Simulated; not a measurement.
# Geometry relaxation of GeSb₄Te₄ (part 1 of 2)

System: GeSb₄Te₄ (P-3m1, 9 atoms in the cell).
Method: DFT PBEsol, scalar-relativistic, plane waves, PAW, no spin polarisation.

The structure derives from a Materials Project entry. It belongs to a series of runs on one base structure; here: cell and atoms relaxed tightly for response.

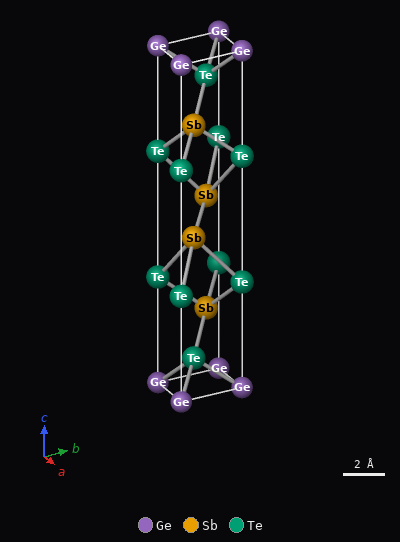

The structure as given in the input (ball-and-stick view of the cell of the calculation, seen slightly off an axis). An atom can appear more than once, as a periodic image. Near neighbours in the periodic cell (some may lie outside the picture): Ge has 6 Te at 2.96 Å; Sb has 3 Sb at 2.92 Å and 3 Te at 3.44 Å; Sb has 6 Te at 3.00 to 3.15 Å; Te has 3 Ge at 2.96 Å and 3 Sb at 3.15 Å; Te has 6 Sb at 3.00 to 3.44 Å.

## Input file
```yaml
crystal:
  lattice:
    - [4.2666098394, 0.0, 0.0]
    - [-2.1333049197, 3.694992509, 0.0]
    - [0.0, 0.0, 17.0067075981]
  atoms:
    - { symbol: Ge, position: [0.0, 0.0, 0.0] }
    - { symbol: Sb, position: [0.3333333333, 0.6666666667, 0.5458633034] }
    - { symbol: Sb, position: [0.6666666667, 0.3333333333, 0.4541366966] }
    - { symbol: Sb, position: [0.6666666667, 0.3333333333, 0.7873570154] }
    - { symbol: Sb, position: [0.3333333333, 0.6666666667, 0.2126429846] }
    - { symbol: Te, position: [0.3333333333, 0.6666666667, 0.9032211151] }
    - { symbol: Te, position: [0.6666666667, 0.3333333333, 0.0967788849] }
    - { symbol: Te, position: [0.0, 0.0, 0.6867444058] }
    - { symbol: Te, position: [0.0, 0.0, 0.3132555942] }
basis:
  ecutwfc: 420
kpoints:
  mp_grid: { grid: [12, 12, 2] }
hamiltonian:
  xc: pbesol
scf:
  occupations: { method: fermi_dirac, width: 0.15 }
output:
  forces: true
  stress: true
  eigenvalues: true
relax:
  adjacent_minimum: "off"
  f_tol: 0.001
  max_steps: 60
  cell: { stress_tol: 0.01 }
```

Run as:
```bash
dft run input.yaml --threads 4 --pin off --max-ram 12288MiB --backend cpu --events-out ev --progress --plain --runs-dir out
```

## The program's output
```
band count auto-derived: 85 (N_el = 138.0; filled up to band 69; 83 by the electrons, moments and atoms)
Engine: dft, x86_64-unknown-linux-gnu
Pseudopotentials: kind: paw
Pseudopotential: Ge, paw, valence charge 14, recommended cutoff 420 eV (normal), Ge.paw
Pseudopotential: Sb, paw, valence charge 15, recommended cutoff 420 eV (normal), Sb.paw
Pseudopotential: Te, paw, valence charge 16, recommended cutoff 420 eV (normal), Te.paw
Functional definition: PBEsol
  exchange = pbesol_x
  correlation = pbesol_c
Crystal: 9 atoms, lattice volume = 268.112 Å³
Basis set: ecut = 420 eV, 5235 PW (Γ), exchange–correlation on 60×60×240 points (8 copies of the dense FFT grid, shifted against one another)
Bands: 85, of which v1, the nominal top of the filled ones, is band 69 counted from 1 (68 counted from 0)
Symmetry: 12 space group operations
Space group: P-3m1 (ITA 164), of the structure as read, at distance tolerance 6.4e-5 Å
k-points: 38 of 288
Non-local potential: Ge, projectors of the file, l = 0: 2, l = 1: 2, l = 2: 3, l = 3: 1
Non-local potential: Sb, projectors of the file, l = 0: 2, l = 1: 2, l = 2: 2, l = 3: 2
Non-local potential: Te, projectors of the file, l = 0: 2, l = 1: 2, l = 2: 2, l = 3: 2
PAW form: soft (Blöchl's): semilocal exchange-correlation on the pseudo side does not see the compensation charge
PAW frozen core: Ge, regenerated for the run's functional, and the local potential with it (the file was generated under x = pbe(κ = 0.804, μ = 0.2195149727645171), c = pbe(β = 0.06672455060314922))
PAW frozen core: Sb, regenerated for the run's functional, and the local potential with it (the file was generated under x = pbe(κ = 0.804, μ = 0.2195149727645171), c = pbe(β = 0.06672455060314922))
PAW frozen core: Te, regenerated for the run's functional, and the local potential with it (the file was generated under x = pbe(κ = 0.804, μ = 0.2195149727645171), c = pbe(β = 0.06672455060314922))
PAW one-centre angular grid: Ge, 590 points (default); XC on 64 Gauss nodes
PAW one-centre angular grid: Sb, 590 points (default); XC on 64 Gauss nodes
PAW one-centre angular grid: Te, 590 points (default); XC on 64 Gauss nodes
Initial density: superposition of atomic densities (neutral atoms: chi_scale 0, normalization atom), corrected by the library's trained network
Initial wavefunctions: pseudopotential atomic-orbital guess
Functional: x = pbesol(κ = 0.804, μ = 0.12345679012345678), c = pbesol(β = 0.046)
SCF iter   1: F=—  HF=-57492.704200 eV  |F-HF|=—  |Δ(HF+E_count)|=         —  Δρ=2.24e-3  dr2=1.65e-2  ethr=1.77e-3  ⟨swp⟩=9.1  Hψ=13686  notcnv=0
preconditioner: auto → Kerker (q_TF=auto, 2.442 Å⁻¹)  [metal: Δε(μ)=0.059 eV  Ē_g=8.613 eV  σ=0.150 eV  W_gap=0.10  n_scr=66 (ndim 8)  ℏωp=15.7 eV  f_vac=0.007  D(μ)=1.44/eV (n_scr^D=4)]
SCF iter   2: F=—  HF=-57492.694543 eV  |F-HF|=—  |Δ(HF+E_count)|=   9.66e-3  Δρ=1.34e-3  dr2=6.32e-3  ethr=1.19e-5  ⟨swp⟩=2.0  Hψ=4865  notcnv=0
SCF iter   3: F=—  HF=-57492.693581 eV  |F-HF|=—  |Δ(HF+E_count)|=   9.62e-4  Δρ=3.64e-4  dr2=1.16e-3  ethr=4.58e-6  ⟨swp⟩=2.0  Hψ=5076  notcnv=0
SCF iter   4: F=—  HF=-57492.693372 eV  |F-HF|=—  |Δ(HF+E_count)|=   2.09e-4  Δρ=1.93e-4  dr2=6.22e-4  ethr=8.41e-7  ⟨swp⟩=2.1  Hψ=3581  notcnv=0
SCF iter   5: F=—  HF=-57492.693331 eV  |F-HF|=—  |Δ(HF+E_count)|=   4.19e-5  Δρ=9.96e-5  dr2=1.26e-4  ethr=4.51e-7  ⟨swp⟩=2.0  Hψ=4246  notcnv=0
SCF iter   6: F=—  HF=-57492.693303 eV  |F-HF|=—  |Δ(HF+E_count)|=   2.77e-5  Δρ=5.84e-5  dr2=5.41e-5  ethr=9.12e-8  ⟨swp⟩=2.8  Hψ=5394  notcnv=0
SCF iter   7: F=—  HF=-57492.693169 eV  |F-HF|=—  |Δ(HF+E_count)|=   1.34e-4  Δρ=1.55e-5  dr2=7.48e-6  ethr=3.92e-8  ⟨swp⟩=1.0  Hψ=3216  notcnv=0
SCF iter   8: F=—  HF=-57492.693168 eV  |F-HF|=—  |Δ(HF+E_count)|=   5.81e-7  Δρ=9.04e-6  dr2=8.52e-7  ethr=5.42e-9  ⟨swp⟩=1.9  Hψ=3499  notcnv=0
SCF iter   9: F=—  HF=-57492.693168 eV  |F-HF|=—  |Δ(HF+E_count)|=   1.49e-9  Δρ=5.10e-6  dr2=1.96e-7  ethr=6.17e-10  ⟨swp⟩=2.9  Hψ=6111  notcnv=0
SCF iter  10: F=-57492.693168 eV  HF=-57492.693168 eV  |F-HF|=8.71e-9  |Δ(HF+E_count)|=   2.21e-8  Δρ=9.83e-7  dr2=1.22e-8  ethr=7.25e-11  ⟨swp⟩=7.3  Hψ=11737  notcnv=0
SCF 1 converged in 10 iterations: F = -57492.693168 eV  dr2 = 1.22e-8
  greatest PAW one-centre occupation: 0.998 electrons in one spin orbital (limit 2), on the Ge atom at site 0 (counted from 0), in its partial waves of l = 2
relax step   1: F+E_penalty+E_count = -57492.69316796 eV  Δ(F+E_penalty+E_count) = +0.000e0 eV  max|allowed force component| = 3.047e-2 eV/Å  Δτ_max = 0.0000 Å  P = -0.030 GPa  Ω = 268.112 Å³  (10 SCF iters, dr2 threshold 1.00e-7 eV, accepted)
Crystal: 9 atoms, lattice volume = 267.741 Å³
Initial density: handed on by an earlier stage of this run
Initial wavefunctions: those handed on with the density
iter 1 solved again at ethr=3.98e-7 eV; its pass at ethr=3.10e-3 eV (dr2=5.49e-4 eV) is discarded
SCF iter   1: F=—  HF=-57492.693456 eV  |F-HF|=—  |Δ(HF+E_count)|=         —  Δρ=1.93e-4  dr2=5.48e-4  ethr=3.98e-7  ⟨swp⟩=3.7  Hψ=15474  notcnv=0
preconditioner: auto → Kerker (q_TF=auto, 2.443 Å⁻¹)  [metal: Δε(μ)=0.060 eV  Ē_g=8.622 eV  σ=0.150 eV  W_gap=0.10  n_scr=66 (ndim 8)  ℏωp=15.7 eV  f_vac=0.004  D(μ)=1.46/eV (n_scr^D=4)]
SCF iter   2: F=—  HF=-57492.693424 eV  |F-HF|=—  |Δ(HF+E_count)|=   3.17e-5  Δρ=1.17e-4  dr2=2.63e-4  ethr=3.97e-7  ⟨swp⟩=1.0  Hψ=3230  notcnv=0
SCF iter   3: F=—  HF=-57492.693398 eV  |F-HF|=—  |Δ(HF+E_count)|=   2.55e-5  Δρ=3.29e-5  dr2=1.81e-5  ethr=1.91e-7  ⟨swp⟩=1.1  Hψ=3248  notcnv=0
SCF iter   4: F=—  HF=-57492.693255 eV  |F-HF|=—  |Δ(HF+E_count)|=   1.43e-4  Δρ=1.67e-5  dr2=1.87e-6  ethr=1.32e-8  ⟨swp⟩=2.0  Hψ=3610  notcnv=0
SCF iter   5: F=—  HF=-57492.693255 eV  |F-HF|=—  |Δ(HF+E_count)|=   1.23e-7  Δρ=4.83e-6  dr2=1.55e-7  ethr=1.36e-9  ⟨swp⟩=2.0  Hψ=4364  notcnv=0
SCF iter   6: F=-57492.693255 eV  HF=-57492.693255 eV  |F-HF|=5.05e-8  |Δ(HF+E_count)|=   1.29e-8  Δρ=3.23e-6  dr2=3.25e-8  ethr=4.21e-11  ⟨swp⟩=6.7  Hψ=11903  notcnv=0
SCF 2 converged in 6 iterations: F = -57492.693255 eV  dr2 = 3.25e-8
relax step   2: F+E_penalty+E_count = -57492.69325505 eV  Δ(F+E_penalty+E_count) = -8.709e-5 eV  max|allowed force component| = 4.283e-2 eV/Å  Δτ_max = 0.0097 Å  P = -0.001 GPa  Ω = 267.741 Å³  energy of the carried Pulay correction = +7.308e-5 eV  (6 SCF iters, dr2 threshold 5.80e-8 eV, accepted)
Crystal: 9 atoms, lattice volume = 267.782 Å³
iter 1 solved again at ethr=1.08e-7 eV; its pass at ethr=3.10e-3 eV (dr2=1.49e-4 eV) is discarded
SCF iter   1: F=—  HF=-57492.693649 eV  |F-HF|=—  |Δ(HF+E_count)|=         —  Δρ=8.71e-5  dr2=1.49e-4  ethr=1.08e-7  ⟨swp⟩=2.4  Hψ=12151  notcnv=0
preconditioner: auto → Kerker (q_TF=auto, 2.443 Å⁻¹)  [metal: Δε(μ)=0.060 eV  Ē_g=8.621 eV  σ=0.150 eV  W_gap=0.10  n_scr=66 (ndim 8)  ℏωp=15.7 eV  f_vac=0.005  D(μ)=1.45/eV (n_scr^D=4)]
SCF iter   2: F=—  HF=-57492.693646 eV  |F-HF|=—  |Δ(HF+E_count)|=   3.49e-6  Δρ=5.57e-5  dr2=6.99e-5  ethr=1.08e-7  ⟨swp⟩=1.0  Hψ=3230  notcnv=0
SCF iter   3: F=—  HF=-57492.693496 eV  |F-HF|=—  |Δ(HF+E_count)|=   1.50e-4  Δρ=1.84e-5  dr2=5.16e-6  ethr=5.07e-8  ⟨swp⟩=1.4  Hψ=3283  notcnv=0
SCF iter   4: F=—  HF=-57492.693496 eV  |F-HF|=—  |Δ(HF+E_count)|=   5.00e-7  Δρ=9.92e-6  dr2=7.71e-7  ethr=3.74e-9  ⟨swp⟩=2.0  Hψ=4328  notcnv=0
SCF iter   5: F=-57492.693495 eV  HF=-57492.693495 eV  |F-HF|=9.10e-8  |Δ(HF+E_count)|=   1.40e-7  Δρ=4.20e-6  dr2=1.09e-7  ethr=8.31e-11  ⟨swp⟩=3.8  Hψ=12025  notcnv=0
SCF 3 converged in 5 iterations: F = -57492.693495 eV  dr2 = 1.09e-7
relax step   3: F+E_penalty+E_count = -57492.69349527 eV  Δ(F+E_penalty+E_count) = -2.402e-4 eV  max|allowed force component| = 1.054e-2 eV/Å  Δτ_max = 0.0031 Å  P = +0.001 GPa  Ω = 267.782 Å³  energy of the carried Pulay correction = +6.502e-5 eV  (5 SCF iters, dr2 threshold 1.15e-7 eV, accepted)
Crystal: 9 atoms, lattice volume = 267.756 Å³
iter 1 solved again at ethr=4.91e-9 eV; its pass at ethr=3.10e-3 eV (dr2=6.78e-6 eV) is discarded
SCF iter   1: F=—  HF=-57492.693528 eV  |F-HF|=—  |Δ(HF+E_count)|=         —  Δρ=2.90e-5  dr2=6.49e-6  ethr=4.91e-9  ⟨swp⟩=3.0  Hψ=14582  notcnv=0
preconditioner: auto → Kerker (q_TF=auto, 2.443 Å⁻¹)  [metal: Δε(μ)=0.059 eV  Ē_g=8.621 eV  σ=0.150 eV  W_gap=0.10  n_scr=66 (ndim 8)  ℏωp=15.7 eV  f_vac=0.005  D(μ)=1.45/eV (n_scr^D=4)]
SCF iter   2: F=—  HF=-57492.693528 eV  |F-HF|=—  |Δ(HF+E_count)|=   7.11e-7  Δρ=1.78e-5  dr2=2.68e-6  ethr=4.70e-9  ⟨swp⟩=1.0  Hψ=3230  notcnv=0
SCF iter   3: F=—  HF=-57492.693527 eV  |F-HF|=—  |Δ(HF+E_count)|=   2.23e-7  Δρ=5.54e-6  dr2=3.89e-7  ethr=1.94e-9  ⟨swp⟩=2.0  Hψ=3430  notcnv=0
SCF iter   4: F=—  HF=-57492.693527 eV  |F-HF|=—  |Δ(HF+E_count)|=   6.80e-8  Δρ=3.06e-6  dr2=1.07e-7  ethr=2.82e-10  ⟨swp⟩=2.0  Hψ=3935  notcnv=0
SCF iter   5: F=—  HF=-57492.693527 eV  |F-HF|=—  |Δ(HF+E_count)|=   1.78e-8  Δρ=1.35e-6  dr2=1.41e-8  ethr=7.72e-11  ⟨swp⟩=2.0  Hψ=4337  notcnv=0
SCF iter   6: F=-57492.693527 eV  HF=-57492.693527 eV  |F-HF|=9.31e-10  |Δ(HF+E_count)|=   1.60e-9  Δρ=5.01e-7  dr2=1.73e-9  ethr=5.03e-12  ⟨swp⟩=5.8  Hψ=11257  notcnv=0
SCF 4 converged in 6 iterations: F = -57492.693527 eV  dr2 = 1.73e-9
relax step   4: F+E_penalty+E_count = -57492.69352739 eV  Δ(F+E_penalty+E_count) = -3.211e-5 eV  max|allowed force component| = 4.777e-3 eV/Å  Δτ_max = 0.0011 Å  P = -0.001 GPa  Ω = 267.756 Å³  energy of the carried Pulay correction = +7.007e-5 eV  (6 SCF iters, dr2 threshold 6.94e-9 eV, accepted)
Crystal: 9 atoms, lattice volume = 267.677 Å³
Basis set: ecut = 420 eV, 5223 PW (Γ), exchange–correlation on 60×60×240 points (8 copies of the dense FFT grid, shifted against one another)
iter 1 solved again at ethr=4.62e-9 eV; its pass at ethr=3.10e-3 eV (dr2=6.38e-6 eV) is discarded
SCF iter   1: F=—  HF=-57492.693560 eV  |F-HF|=—  |Δ(HF+E_count)|=         —  Δρ=4.44e-5  dr2=5.62e-6  ethr=4.62e-9  ⟨swp⟩=3.3  Hψ=15479  notcnv=0
preconditioner: auto → Kerker (q_TF=auto, 2.443 Å⁻¹)  [metal: Δε(μ)=0.059 eV  Ē_g=8.622 eV  σ=0.150 eV  W_gap=0.10  n_scr=66 (ndim 8)  ℏωp=15.7 eV  f_vac=0.004  D(μ)=1.46/eV (n_scr^D=4)]
SCF iter   2: F=—  HF=-57492.693559 eV  |F-HF|=—  |Δ(HF+E_count)|=   1.51e-6  Δρ=2.62e-5  dr2=1.85e-6  ethr=4.07e-9  ⟨swp⟩=1.0  Hψ=3230  notcnv=0
SCF iter   3: F=—  HF=-57492.693559 eV  |F-HF|=—  |Δ(HF+E_count)|=   1.47e-7  Δρ=4.81e-6  dr2=1.82e-7  ethr=1.34e-9  ⟨swp⟩=1.3  Hψ=3672  notcnv=0
SCF iter   4: F=—  HF=-57492.693559 eV  |F-HF|=—  |Δ(HF+E_count)|=   1.49e-8  Δρ=1.67e-6  dr2=4.51e-8  ethr=1.32e-10  ⟨swp⟩=2.2  Hψ=4733  notcnv=0
SCF iter   5: F=—  HF=-57492.693559 eV  |F-HF|=—  |Δ(HF+E_count)|=   4.39e-9  Δρ=8.65e-7  dr2=7.08e-9  ethr=3.26e-11  ⟨swp⟩=2.0  Hψ=4340  notcnv=0
SCF iter   6: F=—  HF=-57492.693559 eV  |F-HF|=—  |Δ(HF+E_count)|=   1.86e-9  Δρ=4.63e-7  dr2=2.22e-9  ethr=1.03e-12  ⟨swp⟩=5.6  Hψ=11001  notcnv=0
SCF iter   7: F=-57492.693559 eV  HF=-57492.693559 eV  |F-HF|=2.33e-10  |Δ(HF+E_count)|=  4.51e-10  Δρ=1.64e-7  dr2=3.20e-10  ethr=1.03e-12  ⟨swp⟩=4.1  Hψ=9008  notcnv=0
SCF 5 converged in 7 iterations: F = -57492.693559 eV  dr2 = 3.20e-10
relax step   5: F+E_penalty+E_count = -57492.69355861 eV  Δ(F+E_penalty+E_count) = -3.122e-5 eV  max|allowed force component| = 7.663e-4 eV/Å  Δτ_max = 0.0023 Å  P = +0.001 GPa  Ω = 267.677 Å³  energy of the carried Pulay correction = +8.569e-5 eV  (7 SCF iters, dr2 threshold 1.43e-9 eV, accepted)
Initial wavefunctions: pseudopotential atomic-orbital guess (no wavefunctions were taken with the density)
iter 1 solved again at ethr=4.00e-7 eV; its pass at ethr=3.10e-3 eV (dr2=5.52e-4 eV) is discarded
SCF iter   1: F=—  HF=-57492.693609 eV  |F-HF|=—  |Δ(HF+E_count)|=         —  Δρ=2.79e-6  dr2=9.07e-9  ethr=4.00e-7  ⟨swp⟩=3.1  Hψ=21289  notcnv=0
eigensolver tolerance schedule: the retry pair's looser diagonalisation over-reported the residual by 60943.38 of it (diagonalisation noise at an unbounded share of the residual, at the tolerance the schedule requests for it); recorded, not acted on — ethr = c·dr2/N_el stays at c = 1.0e-1
SCF iter   2: F=—  HF=-57492.693472 eV  |F-HF|=—  |Δ(HF+E_count)|=   1.37e-4  Δρ=1.96e-6  dr2=3.87e-9  ethr=6.57e-12  ⟨swp⟩=4.0  Hψ=9365  notcnv=0
SCF iter   3: F=—  HF=-57492.693472 eV  |F-HF|=—  |Δ(HF+E_count)|=   1.40e-9  Δρ=1.35e-6  dr2=1.79e-9  ethr=2.81e-12  ⟨swp⟩=2.0  Hψ=3610  notcnv=0
SCF iter   4: F=—  HF=-57492.693472 eV  |F-HF|=—  |Δ(HF+E_count)|=  4.00e-10  Δρ=2.83e-7  dr2=1.86e-10  ethr=1.29e-12  ⟨swp⟩=2.1  Hψ=5852  notcnv=0
SCF iter   5: F=—  HF=-57492.693472 eV  |F-HF|=—  |Δ(HF+E_count)|=  5.82e-11  Δρ=9.52e-8  dr2=5.28e-11  ethr=1.00e-12  ⟨swp⟩=1.0  Hψ=3230  notcnv=0
SCF iter   6: F=—  HF=-57492.693472 eV  |F-HF|=—  |Δ(HF+E_count)|=  7.28e-12  Δρ=7.67e-8  dr2=2.41e-11  ethr=1.00e-12  ⟨swp⟩=1.0  Hψ=3230  notcnv=0
SCF iter   7: F=—  HF=-57492.693472 eV  |F-HF|=—  |Δ(HF+E_count)|=  1.46e-11  Δρ=4.75e-8  dr2=1.13e-11  ethr=1.00e-12  ⟨swp⟩=1.0  Hψ=3230  notcnv=0
SCF iter   8: F=-57492.693472 eV  HF=-57492.693472 eV  |F-HF|=7.28e-12  |Δ(HF+E_count)|=    0.00e0  Δρ=1.31e-8  dr2=2.36e-12  ethr=1.00e-12  ⟨swp⟩=5.1  Hψ=13615  notcnv=0
SCF 6 converged in 8 iterations: F = -57492.693472 eV  dr2 = 2.36e-12
relax step   6: F+E_penalty+E_count = -57492.69347151 eV  Δ(F+E_penalty+E_count) = +8.710e-5 eV  max|allowed force component| = 7.690e-4 eV/Å  Δτ_max = 0.0000 Å  P = +0.001 GPa  Ω = 267.677 Å³  stress off target by 1.17e-3 GPa  SCF on the basis re-selected at this cell (its energy is not comparable with the rows above)  (8 SCF iters)
```

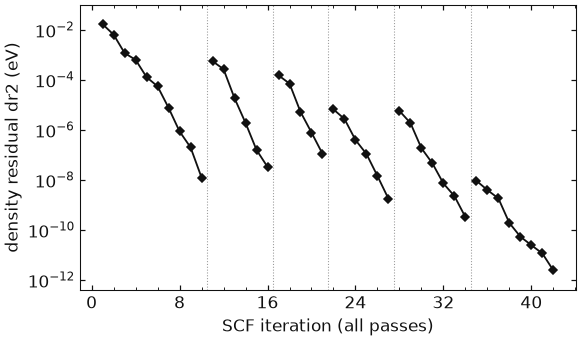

Convergence of the self-consistent field: density residual dr2 against the SCF iteration. The dotted lines part the SCF passes of the relaxation: geometry steps, rejected trials and re-solves on a re-selected basis. The 6 passes take 5 to 10 iterations each, 42 in all.

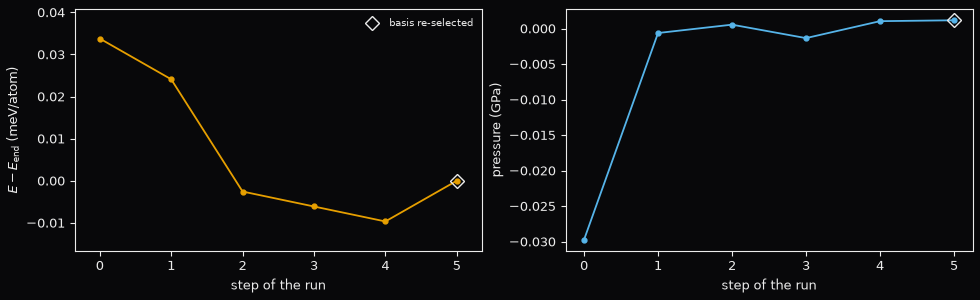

Progress of the relaxation, step by step (the first geometry is step 0 here and step 1 in the log). The energy falls by next to nothing (0.0 meV per atom) in 4 geometry steps. Largest force component: 0.03 eV/Å at the start, 0.00077 eV/Å at the end. The pressure goes from −0.03 to 0.00 GPa. The largest moves relative to the cell, 0.010 Å, are those of Te8 and Te9. By element the largest moves are Te 0.010 Å, Sb 0.003 Å. Ge stays in place. Cell: a = b stay at 4.267 Å, c 17.007 → 16.980 Å (−0.2 %). Volume −0.2 %. Among the contacts that change: Sb2–Te8 3.436 → 3.426 Å. The space group stays P-3m1 (No. 164). A last SCF at the same geometry on a re-selected plane-wave basis shifts the energy by +0.0 meV per atom. (Atoms are counted from 1 in the order of the input.)

A run of the PBEsol cell relaxation behind this (9 atoms in its input) took 48 s (wall time) on 4 threads of Intel Xeon 6975P-C (Granite Rapids), with a peak memory of 1.3 GiB. The host was shared with other jobs. The program was a development build.
